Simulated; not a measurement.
# Rb: energies, forces and stress near the listed structure

A set of self-consistent runs on Rb under moves of single atoms, further strains and shifts, distortions that keep the symmetry, other functionals, to map its energy surface near the listed cell.

Method: DFT PBE, scalar-relativistic, plane waves, PAW.

2 further runs of the same task are left out: 1 that didn't finish, 1 set aside as unsound or not needed.

### 1 The structure to begin with

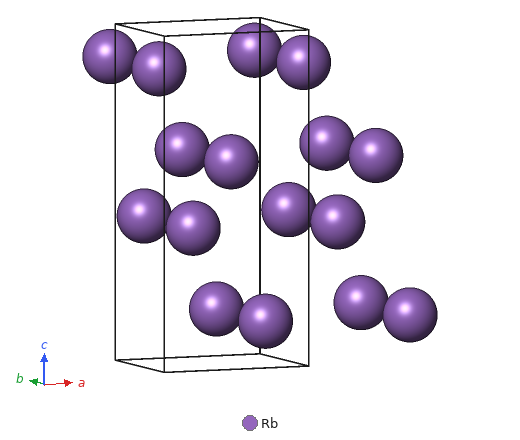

Start, viewed slightly off an axis; rubidium purple. 2×2×1 cells are drawn.

Coordinates:

```cif
data_structure
_symmetry_space_group_name_H-M 'P 1'
_symmetry_Int_Tables_number 1
_cell_length_a 5.7400
_cell_length_b 4.6400
_cell_length_c 12.3800
_cell_angle_alpha 90.000
_cell_angle_beta 90.000
_cell_angle_gamma 90.000
_cell_volume 329.72
loop_
_atom_site_label
_atom_site_type_symbol
_atom_site_fract_x
_atom_site_fract_y
_atom_site_fract_z
_atom_site_occupancy
Rb1 Rb 0.04700 0.25000 0.89300 1
Rb2 Rb 0.45300 0.75000 0.39300 1
Rb3 Rb 0.54700 0.25000 0.60700 1
Rb4 Rb 0.95300 0.75000 0.10700 1
```

The structure comes from the Crystallography Open Database.

### 2 A distortion that keeps the symmetry

Against the listed cell: strain xx, yy, zz, yz, xz, xy = -0.5, -0.6, +1.0, +0.0, +0.0, +0.0 %; atoms moved by 0.06 Å root mean square, at most 0.06 Å.

The input, input.yaml:

```yaml
crystal:
  lattice:
    - [5.7125628, 0.0, 0.0]
    - [0.0, 4.6140624, 0.0]
    - [0.0, 0.0, 12.5014478]
  atoms:
    - { symbol: Rb, position: [0.0405171977, 0.25, 0.8891981269] }
    - { symbol: Rb, position: [0.4594828023, 0.75, 0.3891981269] }
    - { symbol: Rb, position: [0.5405171977, 0.25, 0.6108018731] }
    - { symbol: Rb, position: [0.9594828023, 0.75, 0.1108018731] }
basis:
  ecutwfc: 420
kpoints:
  mp_grid: { grid: [8, 10, 4] }
hamiltonian:
  xc: pbe
scf:
  occupations: { method: gaussian, width: 0.1 }
output:
  forces: true
  stress: true
  eigenvalues: true
```

Command:

```
dft run input.yaml --threads 1 --pin off --max-ram 1331MiB --backend cpu --events-out ev --progress --plain --runs-dir out
```

Standard output (excerpt; [...] marks lines left out):

```text
Warning: RAYON_NUM_THREADS=1 ignored (pool sized by the plan → 1); use --threads N
[...]
Pseudopotentials: kind: paw
Pseudopotential: Rb, paw, valence charge 9, recommended cutoff 420 eV (normal), Rb.paw
Functional definition: PBE
[...]
Crystal: 4 atoms, lattice volume = 329.515 Å³
Basis set: ecut = 420 eV, 6461 PW (Γ), exchange–correlation on 80×64×180 points (8 copies of the dense FFT grid, shifted against one another)
Bands: 22, of which v1, the nominal top of the filled ones, is band 18 counted from 1 (17 counted from 0)
Symmetry: 8 space group operations
Space group: Pnma (ITA 62), of the structure as read, at distance tolerance 6.9e-5 Å
k-points: 90 of 320
[...]
SCF iter   1: F=—  HF=-13068.134042 eV  |F-HF|=—  |Δ(HF+E_count)|=         —  Δρ=7.91e-4  dr2=4.82e-3  ethr=1.77e-3  ⟨swp⟩=8.0  Hψ=9848  notcnv=0
[...]
SCF iter   7: F=-13068.137714 eV  HF=-13068.137714 eV  |F-HF|=3.45e-8  |Δ(HF+E_count)|=   3.89e-7  Δρ=2.30e-6  dr2=3.39e-8  ethr=2.78e-10  ⟨swp⟩=8.3  Hψ=11005  notcnv=0
[...]
SCF converged after 7 iterations
Free energy (F): -13068.137714 eV
[...]
E sigma→0 (E₀):  -13068.127877 eV
Entropy (-TS):   -0.019675 eV (-4.919 meV/atom)
Fermi energy:    2.468775 eV
[...]
--- Forces (eV/Å), atoms counted from 1 ---
  atom   1  Rb     0.15336448     0.00000000    -0.64305504
  atom   2  Rb    -0.15336448     0.00000000    -0.64305504
  atom   3  Rb     0.15336448     0.00000000     0.64305504
  atom   4  Rb    -0.15336448     0.00000000     0.64305504
[...]
--- Stress (GPa, compression-positive) ---
       -0.521750       0.000000       0.000000
        0.000000       1.667184       0.000000
        0.000000       0.000000       2.074057
  P = ⅓ Tr σ = 1.0732 GPa (10.732 kbar)
--- Band table (eV; the first three rows and the last of 90) ---
  k-point 0: bands = ["-26.8805", "-26.8747", "-26.8016", "-26.7957", "-11.2656", "-11.1960", "-11.0458", "-11.0338", "-10.9549", "-10.9123", "-10.8408", "-10.7985", "-10.7954", "-10.7617", "-10.7486", "-10.7193", "0.3344", "1.4588", "1.5593", "3.2121", "3.7823", "3.9747"]
[...]
```

Run time: 31 s. Hardware: 1 thread of an x86-64 CPU, shared host; peak memory 0.81 GiB.

### 3 The same system, input altered

Changes to input.yaml since step 2:

```diff
@@ -18,5 +18,7 @@
   occupations: { method: gaussian, width: 0.1 }
+  mixing: { algorithm: broyden, beta: 1.0, ndim: 1, preconditioner: none }
+  max_iter: 75
 output:
   forces: true
+  eigenvalues: true
   stress: true
-  eigenvalues: true
```

Command:

```
dft run input.yaml --threads 1 --pin off --max-ram 1331MiB --backend cpu --events-out ev --progress --plain --runs-dir out
```

Standard output (excerpt; [...] marks lines left out):

```text
Warning: RAYON_NUM_THREADS=1 ignored (pool sized by the plan → 1); use --threads N
[...]
[... 3 set-up lines as earlier in the session ...]
[...]
Crystal: 4 atoms, lattice volume = 329.515 Å³
Basis set: ecut = 420 eV, 6461 PW (Γ), exchange–correlation on 80×64×180 points (8 copies of the dense FFT grid, shifted against one another)
Bands: 22, of which v1, the nominal top of the filled ones, is band 18 counted from 1 (17 counted from 0)
[... 2 set-up lines as earlier in the session ...]
k-points: 90 of 320
[...]
SCF iter   1: F=—  HF=-13068.134047 eV  |F-HF|=—  |Δ(HF+E_count)|=         —  Δρ=7.91e-4  dr2=4.82e-3  ethr=1.77e-3  ⟨swp⟩=8.0  Hψ=9848  notcnv=0
[...]
SCF iter   8: F=-13068.137714 eV  HF=-13068.137714 eV  |F-HF|=3.74e-8  |Δ(HF+E_count)|=   1.50e-7  Δρ=3.34e-6  dr2=4.81e-8  ethr=2.78e-10  ⟨swp⟩=5.0  Hψ=10500  notcnv=0
[...]
SCF converged after 8 iterations
Stability not checked: this state was not tested for a lower state beside it, because the mixer in use, unlike msr1, does not test its closes by its own steps (another_mixer; see scf.mixing.algorithm and scf.lower_state_search)
Free energy (F): -13068.137714 eV
[...]
E sigma→0 (E₀):  -13068.127877 eV
Entropy (-TS):   -0.019675 eV (-4.919 meV/atom)
Fermi energy:    2.468758 eV
[...]
--- Forces (eV/Å), atoms counted from 1 ---
  atom   1  Rb     0.15336345     0.00000000    -0.64307125
  atom   2  Rb    -0.15336345     0.00000000    -0.64307125
  atom   3  Rb     0.15336345     0.00000000     0.64307125
  atom   4  Rb    -0.15336345     0.00000000     0.64307125
[...]
--- Stress (GPa, compression-positive) ---
       -0.521760       0.000000       0.000000
        0.000000       1.667193       0.000000
        0.000000       0.000000       2.074057
  P = ⅓ Tr σ = 1.0732 GPa (10.732 kbar)
--- Band table (eV; the first three rows and the last of 90) ---
[... band rows left out ...]
[...]
```

Run time: 32 s. Hardware: 1 thread of an x86-64 CPU, shared host; peak memory 0.78 GiB.

### 4 A look at that input

This run ends as converged. Convergence says nothing about whether the input makes sense.

The suspect setting: scf.mixing.algorithm is broyden; scf.mixing.beta is 1.0; scf.mixing.ndim is 1; scf.mixing.preconditioner is none. What could go wrong: mixing too aggressive. The cell is 13 Å long, and long cells are the most prone to it: the response to a density error grows as the square of its wavelength in a metal. No harm here: the energy lies within 1 meV an atom of the sound run's. Several mixing settings were changed at once, so this run can't tell how much each is to blame.

To undo it: delete scf.mixing.algorithm, scf.mixing.beta, scf.mixing.ndim and scf.mixing.preconditioner (the default then holds).

| run | ending | energy change | pressure (GPa) | gap (eV) | force (eV/Å) | cycles | time |
| --- | --- | --- | --- | --- | --- | --- | --- |
| step 2 | converged | 0 | 1.1 | 0.00 | 0.66 | 7 | 31 s |
| altered | converged | 0.0 meV/atom | 1.1 | 0.00 | 0.66 | 8 | 32 s |

With the changed mixing the energy agrees within 0.5 meV/atom. Cost: 8 SCF cycles against 7.

### 5 A single atom displaced

The change: atom 2 (Rb) moved by 0.23 Å.

The input, input.yaml:

```yaml
crystal:
  lattice:
    - [5.74, 0.0, 0.0]
    - [0.0, 4.64, 0.0]
    - [0.0, 0.0, 12.38]
  atoms:
    - { symbol: Rb, position: [0.047, 0.25, 0.893] }
    - { symbol: Rb, position: [0.453, 0.75, 0.411174475] }
    - { symbol: Rb, position: [0.547, 0.25, 0.607] }
    - { symbol: Rb, position: [0.953, 0.75, 0.107] }
basis:
  ecutwfc: 420
kpoints:
  mp_grid: { grid: [6, 8, 4] }
hamiltonian:
  xc: pbe
scf:
  occupations: { method: gaussian, width: 0.1 }
output:
  forces: true
  stress: true
  eigenvalues: true
```

Command:

```
dft run input.yaml --threads 1 --pin off --max-ram 1331MiB --backend cpu --events-out ev --progress --plain --runs-dir out
```

Standard output:

```text
Warning: RAYON_NUM_THREADS=1 ignored (pool sized by the plan → 1); use --threads N
Engine: dft, x86_64-unknown-linux-gnu
[... 3 set-up lines as earlier in the session ...]
  parameter kappa = 0.804
  parameter beta = 0.06672455060314922
  exchange = pbe_x(kappa = kappa, mu = beta*pi^2/3)
  correlation = pbe_c(beta = beta)
Crystal: 4 atoms, lattice volume = 329.724 Å³
Basis set: ecut = 420 eV, 6489 PW (Γ), exchange–correlation on 80×64×180 points (8 copies of the dense FFT grid, shifted against one another)
Bands: 22, of which v1, the nominal top of the filled ones, is band 18 counted from 1 (17 counted from 0)
Symmetry: 2 space group operations
Space group: Pm (ITA 6), of the structure as read, at distance tolerance 6.9e-5 Å
k-points: 70 of 192 (time reversal used)
Non-local potential: Rb, projectors of the file, l = 0: 3, l = 1: 2, l = 2: 2
PAW form: soft (Blöchl's): semilocal exchange-correlation on the pseudo side does not see the compensation charge
PAW one-centre angular grid: Rb, 110 points (default); XC on 64 Gauss nodes
Initial density: superposition of atomic densities (neutral atoms: chi_scale 0, normalization atom), corrected by the library's trained network
Initial wavefunctions: pseudopotential atomic-orbital guess
Functional: x = pbe(κ = 0.804, μ = 0.2195149727645171), c = pbe(β = 0.06672455060314922)
SCF iter   1: F=—  HF=-13067.812376 eV  |F-HF|=—  |Δ(HF+E_count)|=         —  Δρ=1.06e-3  dr2=1.14e-2  ethr=1.77e-3  ⟨swp⟩=8.2  Hψ=7919  notcnv=0
preconditioner: auto → Kerker (q_TF=auto, 1.886 Å⁻¹)  [metal: Δε(μ)=0.018 eV  Ē_g=1.603 eV  σ=0.100 eV  W_gap=0.10  n_scr=42 (ndim 8)  ℏωp=4.1 eV  f_vac=0.000  D(μ)=3.39/eV (n_scr^D=12)]
SCF iter   2: F=—  HF=-13067.815269 eV  |F-HF|=—  |Δ(HF+E_count)|=   2.89e-3  Δρ=7.88e-4  dr2=7.57e-3  ethr=3.15e-5  ⟨swp⟩=2.1  Hψ=3040  notcnv=0
SCF iter   3: F=—  HF=-13067.816129 eV  |F-HF|=—  |Δ(HF+E_count)|=   8.61e-4  Δρ=3.38e-4  dr2=1.48e-3  ethr=2.10e-5  ⟨swp⟩=1.8  Hψ=1675  notcnv=0
SCF iter   4: F=—  HF=-13067.816144 eV  |F-HF|=—  |Δ(HF+E_count)|=   1.46e-5  Δρ=1.79e-4  dr2=1.28e-4  ethr=4.11e-6  ⟨swp⟩=1.9  Hψ=1677  notcnv=0
SCF iter   5: F=—  HF=-13067.816202 eV  |F-HF|=—  |Δ(HF+E_count)|=   5.80e-5  Δρ=5.75e-5  dr2=2.28e-5  ethr=3.56e-7  ⟨swp⟩=2.4  Hψ=2102  notcnv=0
SCF iter   6: F=—  HF=-13067.816239 eV  |F-HF|=—  |Δ(HF+E_count)|=   3.74e-5  Δρ=1.84e-5  dr2=2.67e-6  ethr=6.34e-8  ⟨swp⟩=2.6  Hψ=2650  notcnv=0
SCF iter   7: F=—  HF=-13067.816240 eV  |F-HF|=—  |Δ(HF+E_count)|=   6.58e-7  Δρ=3.91e-6  dr2=2.93e-7  ethr=7.42e-9  ⟨swp⟩=2.5  Hψ=2518  notcnv=0
SCF iter   8: F=-13067.816240 eV  HF=-13067.816240 eV  |F-HF|=1.09e-9  |Δ(HF+E_count)|=   3.21e-8  Δρ=1.35e-6  dr2=2.09e-8  ethr=2.78e-10  ⟨swp⟩=8.0  Hψ=7761  notcnv=0
SCF 1 converged in 8 iterations: F = -13067.816240 eV  dr2 = 2.09e-8
SCF converged after 8 iterations
Free energy (F): -13067.816240 eV
Harris-Foulkes:  -13067.816240 eV  (|F-HF|=1.09e-9)
Internal energy: -13067.799337 eV  (E = F + TS)
E sigma→0 (E₀):  -13067.807788 eV
Entropy (-TS):   -0.016904 eV (-4.226 meV/atom)
Fermi energy:    2.498776 eV
--- Per-component energies (eV) ---
  E_band       = -474.219331
  E_kinetic    = 764.985179
  E_local      = -2953.631480  (includes V_loc(G=0)·N_el)
  E_nonlocal   = 695.796915
  E_hartree    = 854.346169
  E_xc         = -517.984554
  E_vxc        = -541.967228  (∫ρ·V_xc dr)
  E_paw        = -10472.312652  (= ΣΔE_a)
  E_vpaw       = -148.097728  (= ΣTr[D̂ρ^β])
  E_aug_tail   = -0.000004  (compensation charges beyond the density's cutoff)
  E_ewald      = -1438.998910
  E_smearing   = -0.016904  (= −TS)
  E_closure    = -0.000000  (closes the sum)
  Σ components = -13067.816240   (vs F -13067.816240, Δ=0.00e0)
--- Forces (eV/Å), atoms counted from 1 ---
  atom   1  Rb     0.20141844    -0.00000000    -0.75045008
  atom   2  Rb    -0.26802119     0.00000000    -1.00238143
  atom   3  Rb     0.26810621    -0.00000000     0.95666952
  atom   4  Rb    -0.20150269     0.00000000     0.79616145
  max |Σ_I F_I| component: 7.72e-7 eV/Å
--- Stress (GPa, compression-positive) ---
       -0.632523      -0.000000       0.056798
       -0.000000       2.156596      -0.000000
        0.056798      -0.000000       2.138675
  P = ⅓ Tr σ = 1.2209 GPa (12.209 kbar)
--- Band table (eV; the first three rows and the last of 70) ---
  k-point 0: bands = ["-27.1004", "-26.9433", "-26.9350", "-26.8371", "-11.5069", "-11.3902", "-11.2966", "-11.1347", "-11.1336", "-10.9828", "-10.9374", "-10.8703", "-10.8446", "-10.8388", "-10.7807", "-10.7707", "0.3452", "1.4437", "1.6286", "3.1488", "3.7712", "3.7925"]
  k-point 1: bands = ["-27.1004", "-26.9435", "-26.9348", "-26.8371", "-11.5059", "-11.3902", "-11.2992", "-11.1341", "-11.1336", "-10.9849", "-10.9347", "-10.8670", "-10.8436", "-10.8386", "-10.7809", "-10.7748", "0.4253", "1.0399", "2.0903", "2.9956", "3.8061", "3.8810"]
  k-point 2: bands = ["-27.1004", "-26.9437", "-26.9346", "-26.8371", "-11.5049", "-11.3901", "-11.3018", "-11.1337", "-11.1334", "-10.9870", "-10.9318", "-10.8647", "-10.8413", "-10.8384", "-10.7811", "-10.7794", "0.6315", "0.6957", "2.5921", "2.6198", "3.8817", "3.9460"]
  k-point 69: bands = ["-27.0212", "-27.0144", "-26.8859", "-26.8777", "-11.5955", "-11.5921", "-11.3358", "-11.3321", "-11.0358", "-11.0327", "-10.9189", "-10.9166", "-10.7919", "-10.7915", "-10.7626", "-10.7616", "3.0417", "3.0848", "3.0997", "3.1464", "3.7208", "3.7461"]
```

Wall time 33 s (1 thread of an x86-64 CPU, shared host); peak memory 0.73 GiB.

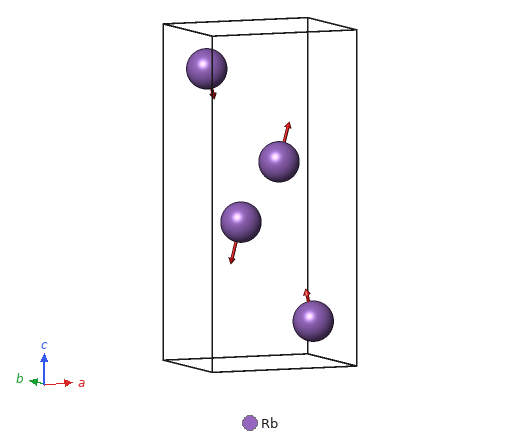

The distorted cell with the forces as red arrows; the longest stands for 1.04 eV/Å.

[end of part 1 of 2]
